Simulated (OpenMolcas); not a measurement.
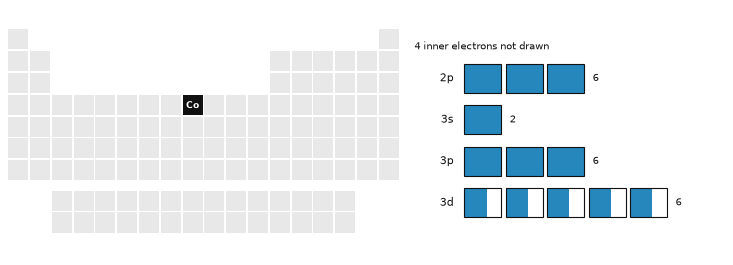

Left, the place of cobalt in the periodic table; right, the outer shells of the leading configuration of the lowest level: a box for each of the 2l + 1 orbitals, shaded by the share of the shell that is filled, with the electron count at the right.

**Run report: Co³⁺, multiconfigurational calculation (part 1 of 2)**

- system: Co³⁺, among 4 point charges of −1.95 e at 1.85 Å, square (D4h), whose field is part of the energies.
- method: state-averaged CASSCF, active space 6 electrons in the shell 3d, basis ANO-RCC-VDZP, DKH2 scalar Hamiltonian, spin-orbit coupling by RASSI with atomic mean-field integrals (OpenMolcas)

## Input
```
&GATEWAY
Coord
1

Co 0.0 0.0 0.0
Basis=ANO-RCC-VDZP
Group=XYZ
NoMove
AngMom=0.0 0.0 0.0
AMFI
XField
2 Angstrom 0
1.850000 0.000000 0.000000 -1.950000
0.000000 1.850000 0.000000 -1.950000
&SEWARD
&RASSCF
FileOrb=start.orb
Symmetry=1
Spin=5
nActEl=6 0 0
Inactive=3 6
Ras2=5 0
CIRoot=5 5 1
SDav=5
CIMx=300
Iter=120 100
PrWF=0.3
OrbListing=Nothing
MaxOrb=0
>>> COPY $Project.JobIph JOB001
&RASSCF
FileOrb=start.orb
Symmetry=1
Spin=3
nActEl=6 0 0
Inactive=3 6
Ras2=5 0
CIRoot=45 45 1
SDav=45
CIMx=300
Iter=120 100
PrWF=0.3
OrbListing=Nothing
MaxOrb=0
>>> COPY $Project.JobIph JOB002
&RASSCF
FileOrb=start.orb
Symmetry=1
Spin=1
nActEl=6 0 0
Inactive=3 6
Ras2=5 0
CIRoot=50 50 1
SDav=50
CIMx=300
Iter=120 100
PrWF=0.3
OrbListing=Nothing
MaxOrb=0
>>> COPY $Project.JobIph JOB003
&RASSI
NrOfJobIphs=3 5 45 50
1 2 3 4 5
1 2 3 4 5 6 7 8 9 10 11 12 13 14 15 16 17 18 19 20 21 22 23 24 25 26 27
28 29 30 31 32 33 34 35 36 37 38 39 40 41 42 43 44 45
1 2 3 4 5 6 7 8 9 10 11 12 13 14 15 16 17 18 19 20 21 22 23 24 25 26 27
28 29 30 31 32 33 34 35 36 37 38 39 40 41 42 43 44 45 46 47 48 49 50
IphNames
JOB001
JOB002
JOB003
EJob
SpinOrbit
DIPRint=1.0
SOCoupling=1000.0
Subsets=2
Property=9
'ANGMOM' 1 'ANGMOM' 2 'ANGMOM' 3 'MLTPL  1' 1 'MLTPL  1' 2 'MLTPL  1' 3
'AMFI' 1 'AMFI' 2 'AMFI' 3
SOProperty=3
'ANGMOM' 1 'ANGMOM' 2 'ANGMOM' 3
```

The file start.orb holds starting orbitals from an earlier step. A driver script formed the levels outside the program, from RASSI's spin-orbit matrix and the active-space energies, averaged over the components of each term or state.

Command:
```bash
OMP_NUM_THREADS=1 MOLCAS_MEM=1689 MOLCAS_PROJECT=a pymolcas a.inp > a.log  # once for each step of the input, in one work folder
```

## Output (extracts)
```
--- SEWARD ---
Basis set label: CO.ANO-RCC...5S4P2D1F.

      Electronic valence basis set:
      ------------------
      Associated Effective Charge  27.000000 au
      Associated Actual Charge     27.000000 au
      Nuclear Model: Point charge

      Shell  nPrim  nBasis  Cartesian Spherical Contaminant
         s      21       5        X
         p      15       4        X
         d      10       2                 X
         f       6       1                 X
                  Relativistic Douglas-Kroll-Hess integrals:
                    - DKH order of Hamiltonian: 2
                    - DKH order of Properties : 0
                  Atomic mean-field integrals
--- RASSCF ---
Wave function specifications:
      -----------------------------

      Number of closed shell electrons          18
      Number of electrons in active shells       6
      Max number of holes in RAS1 space          0
      Max nr of electrons in RAS3 space          0
      Number of inactive orbitals                9
      Number of active orbitals                  5
      Number of secondary orbitals              20
      Spin quantum number                      2.0
      State symmetry                             1
Orbital specifications:
      -----------------------

      Symmetry species                           1   2
                                                ag  au
      Frozen orbitals                            0   0
      Inactive orbitals                          3   6
      Active orbitals                            5   0
      RAS1 orbitals                              0   0
      RAS2 orbitals                              5   0
      RAS3 orbitals                              0   0
      Secondary orbitals                         7  13
      Deleted orbitals                           0   0
      Number of basis functions                 15  19
      Number of CSFs                             5
      Number of root(s) required                 5
      Iter CI   SX   CI       RASSCF       Energy    max ROT     max BLB   max BLB  Level Ln srch  Step   QN
          iter iter root      energy       change     param      element    value   shift minimum  type update
 Nr of preliminary CI iterations:   1
      Total energies have been shifted. Add                -1000.00 au
        1   1    7    0  -396.21097016    0.00E+00  -1.90E-01*   8  15 1  5.64E-01*  0.00   0.00    SX    NO
        2   1    7    0  -396.49370279   -2.83E-01* -6.75E-02    6  12 2  3.59E-01*  0.44   0.00    SX    NO
        3   1    7    0  -396.54312002   -4.94E-02* -3.20E-02    5  11 2 -1.16E-01*  0.22   0.00    SX    NO
        4   1    7    0  -396.55028385   -7.16E-03* -1.85E-02    6  12 2  6.82E-02*  0.32   0.00    SX    NO
        5   1    7    0  -396.55257762   -2.29E-03*  5.79E-03    5  11 2 -3.53E-02*  0.26   0.66    QN   YES
        6   1    5    0  -396.55340288   -8.25E-04*  7.59E-04    6   9 1 -8.07E-04*  0.28   1.01    QN   YES
        7   1    5    0  -396.55340454   -1.66E-06*  3.31E-04    6   9 1 -2.62E-04*  0.28   1.44    LS   YES
        8   1    5    0  -396.55340471   -1.69E-07* -7.13E-05    6  12 2  1.95E-04*  0.28   1.00    QN   YES
        9   1    4    0  -396.55340474   -3.04E-08*  1.07E-05    6  13 1 -2.28E-05   0.28   1.09    QN   YES
       10   1    3    0  -396.55340474   -4.75E-10  -1.46E-06    7  14 1  3.09E-06   0.28   1.12    QN   YES
      Convergence after 10 iterations
       11   1    3    0  -396.55340474   -1.39E-11  -1.46E-06    6  12 2 -4.54E-07   0.28   1.12    QN   YES
      Natural orbitals and occupation numbers for root  1
      sym 1:   1.000000   1.000000   2.000000   1.000000   1.000000
      Natural orbitals and occupation numbers for root  2
      sym 1:   2.000000   1.000000   1.000000   1.000000   1.000000
      Natural orbitals and occupation numbers for root  3
      sym 1:   1.000000   2.000000   1.000000   1.000000   1.000000
::    RASSCF root number  1 Total energy:  -1396.58694971
::    RASSCF root number  2 Total energy:  -1396.57181029
::    RASSCF root number  3 Total energy:  -1396.57181029
::    RASSCF root number  4 Total energy:  -1396.52900021
::    RASSCF root number  5 Total energy:  -1396.50745319
--- RASSCF ---
Wave function specifications:
      -----------------------------

      Number of closed shell electrons          18
      Number of electrons in active shells       6
      Max number of holes in RAS1 space          0
      Max nr of electrons in RAS3 space          0
      Number of inactive orbitals                9
      Number of active orbitals                  5
      Number of secondary orbitals              20
      Spin quantum number                      1.0
      State symmetry                             1
Orbital specifications:
      -----------------------

      Symmetry species                           1   2
                                                ag  au
      Frozen orbitals                            0   0
      Inactive orbitals                          3   6
      Active orbitals                            5   0
      RAS1 orbitals                              0   0
      RAS2 orbitals                              5   0
      RAS3 orbitals                              0   0
      Secondary orbitals                         7  13
      Deleted orbitals                           0   0
      Number of basis functions                 15  19
      Number of CSFs                            45
      Number of root(s) required                45
      Iter CI   SX   CI       RASSCF       Energy    max ROT     max BLB   max BLB  Level Ln srch  Step   QN
          iter iter root      energy       change     param      element    value   shift minimum  type update
 Nr of preliminary CI iterations:   1
      Total energies have been shifted. Add                -1000.00 au
        1   1    7    0  -396.37502843    0.00E+00  -8.71E-03    8  15 1 -2.26E-02*  0.27   0.00    SX    NO
        2   1    7    0  -396.37570655   -6.78E-04*  2.75E-03    5  11 2 -1.90E-02*  0.25   0.00    SX    NO
        3   1    6    0  -396.37581514   -1.09E-04* -1.87E-03    5  11 2  6.85E-03*  0.26   0.00    SX    NO
        4   1    6    0  -396.37584563   -3.05E-05*  9.91E-04    5  11 2 -4.63E-03*  0.25   0.00    SX    NO
        5   1    6    0  -396.37585491   -9.29E-06*  3.62E-04    5  11 2  2.43E-03*  0.26   0.64    QN   YES
        6   1    4    0  -396.37585921   -4.30E-06*  1.35E-05    6  10 2 -1.65E-05   0.25   1.00    QN   YES
        7   1    4    0  -396.37585921   -1.06E-09   6.04E-06    5  11 2 -5.95E-06   0.25   1.37    QN   YES
      Convergence after  7 iterations
        8   1    4    0  -396.37585921   -1.00E-10   6.04E-06    4  12 2  5.28E-07   0.25   1.37    QN   YES
      Natural orbitals and occupation numbers for root  1
      sym 1:   0.224661   1.000934   1.952003   1.821468   1.000934
      Natural orbitals and occupation numbers for root  2
      sym 1:   0.337402   1.730073   1.058112   1.847198   1.027214
      Natural orbitals and occupation numbers for root  3
      sym 1:   0.337402   1.027214   1.847198   1.730073   1.058112
::    RASSCF root number  1 Total energy:  -1396.46839877
::    RASSCF root number  2 Total energy:  -1396.46784034
::    RASSCF root number  3 Total energy:  -1396.46784034
::    RASSCF root number  4 Total energy:  -1396.46505258
::    RASSCF root number  5 Total energy:  -1396.45929061
::    RASSCF root number  6 Total energy:  -1396.45800075
::    RASSCF root number  7 Total energy:  -1396.45800075
::    RASSCF root number  8 Total energy:  -1396.45314056
::    RASSCF root number  9 Total energy:  -1396.44579945
::    RASSCF root number 10 Total energy:  -1396.44579945
::    RASSCF root number 11 Total energy:  -1396.44342180
::    RASSCF root number 12 Total energy:  -1396.44317321
::    RASSCF root number 13 Total energy:  -1396.44317321
::    RASSCF root number 14 Total energy:  -1396.44300139
::    RASSCF root number 15 Total energy:  -1396.44179625
::    RASSCF root number 16 Total energy:  -1396.43146235
::    RASSCF root number 17 Total energy:  -1396.43146235
::    RASSCF root number 18 Total energy:  -1396.42953598
::    RASSCF root number 19 Total energy:  -1396.42603294
::    RASSCF root number 20 Total energy:  -1396.41698744
::    RASSCF root number 21 Total energy:  -1396.41698744
::    RASSCF root number 22 Total energy:  -1396.41023925
::    RASSCF root number 23 Total energy:  -1396.40289214
::    RASSCF root number 24 Total energy:  -1396.40289214
::    RASSCF root number 25 Total energy:  -1396.39835202
::    RASSCF root number 26 Total energy:  -1396.38627533
::    RASSCF root number 27 Total energy:  -1396.38549810
::    RASSCF root number 28 Total energy:  -1396.38549810
::    RASSCF root number 29 Total energy:  -1396.38264170
::    RASSCF root number 30 Total energy:  -1396.38154512
--- RASSCF ---
Wave function specifications:
      -----------------------------

      Number of closed shell electrons          18
      Number of electrons in active shells       6
      Max number of holes in RAS1 space          0
      Max nr of electrons in RAS3 space          0
      Number of inactive orbitals                9
      Number of active orbitals                  5
      Number of secondary orbitals              20
      Spin quantum number                      0.0
      State symmetry                             1
Orbital specifications:
      -----------------------

      Symmetry species                           1   2
                                                ag  au
      Frozen orbitals                            0   0
      Inactive orbitals                          3   6
      Active orbitals                            5   0
      RAS1 orbitals                              0   0
      RAS2 orbitals                              5   0
      RAS3 orbitals                              0   0
      Secondary orbitals                         7  13
      Deleted orbitals                           0   0
      Number of basis functions                 15  19
      Number of CSFs                            50
      Number of root(s) required                50
      Iter CI   SX   CI       RASSCF       Energy    max ROT     max BLB   max BLB  Level Ln srch  Step   QN
          iter iter root      energy       change     param      element    value   shift minimum  type update
 Nr of preliminary CI iterations:   1
      Total energies have been shifted. Add                -1000.00 au
        1   1    6    0  -396.28750136    0.00E+00  -3.50E-03    5  12 1 -7.81E-03*  0.24   0.00    SX    NO
        2   1    6    0  -396.28766738   -1.66E-04*  1.30E-03    4  12 2 -9.66E-03*  0.23   0.00    SX    NO
        3   1    6    0  -396.28769572   -2.83E-05*  8.86E-04    4  12 2  3.72E-03*  0.24   0.00    SX    NO
        4   1    6    0  -396.28770421   -8.49E-06*  4.90E-04    4  12 2 -2.52E-03*  0.23   0.00    SX    NO
        5   1    6    0  -396.28770698   -2.77E-06*  1.82E-04    4  12 2  1.38E-03*  0.24   0.63    QN   YES
        6   1    4    0  -396.28770838   -1.40E-06* -4.92E-06    4  12 2 -7.05E-06   0.23   1.00    QN   YES
        7   1    4    0  -396.28770838   -2.13E-10  -2.18E-06    4  12 2 -2.07E-06   0.23   1.38    QN   YES
      Convergence after  7 iterations
        8   1    4    0  -396.28770838   -2.05E-11  -2.18E-06    4  12 2  2.55E-07   0.23   1.38    QN   YES
      Natural orbitals and occupation numbers for root  1
      sym 1:   0.586181   1.006409   1.973794   1.427207   1.006409
      Natural orbitals and occupation numbers for root  2
      sym 1:   0.693613   1.003574   1.987948   1.311292   1.003574
      Natural orbitals and occupation numbers for root  3
      sym 1:   0.332891   1.243329   1.617445   1.146938   1.659397
::    RASSCF root number  1 Total energy:  -1396.41567424
::    RASSCF root number  2 Total energy:  -1396.41493446
::    RASSCF root number  3 Total energy:  -1396.40575606
::    RASSCF root number  4 Total energy:  -1396.40575606
::    RASSCF root number  5 Total energy:  -1396.40386800
::    RASSCF root number  6 Total energy:  -1396.39554024
::    RASSCF root number  7 Total energy:  -1396.39554024
::    RASSCF root number  8 Total energy:  -1396.39453145
::    RASSCF root number  9 Total energy:  -1396.39187493
::    RASSCF root number 10 Total energy:  -1396.38843686
::    RASSCF root number 11 Total energy:  -1396.38805336
::    RASSCF root number 12 Total energy:  -1396.38638429
::    RASSCF root number 13 Total energy:  -1396.38638429
::    RASSCF root number 14 Total energy:  -1396.37520647
::    RASSCF root number 15 Total energy:  -1396.37520647
::    RASSCF root number 16 Total energy:  -1396.37187420
::    RASSCF root number 17 Total energy:  -1396.37171672
::    RASSCF root number 18 Total energy:  -1396.36276455
::    RASSCF root number 19 Total energy:  -1396.36080385
::    RASSCF root number 20 Total energy:  -1396.35940591
::    RASSCF root number 21 Total energy:  -1396.35735803
::    RASSCF root number 22 Total energy:  -1396.35735803
::    RASSCF root number 23 Total energy:  -1396.35560751
::    RASSCF root number 24 Total energy:  -1396.34999336
::    RASSCF root number 25 Total energy:  -1396.34937043
::    RASSCF root number 26 Total energy:  -1396.32851798
::    RASSCF root number 27 Total energy:  -1396.32851798
::    RASSCF root number 28 Total energy:  -1396.32247211
::    RASSCF root number 29 Total energy:  -1396.32247211
::    RASSCF root number 30 Total energy:  -1396.28952544
```

(Continued in part 2.) Outcome of the run: converged.

Run time: the OpenMolcas run behind this took 23 s (wall time) on one thread of Arm Neoverse V1. The host was shared with other jobs.
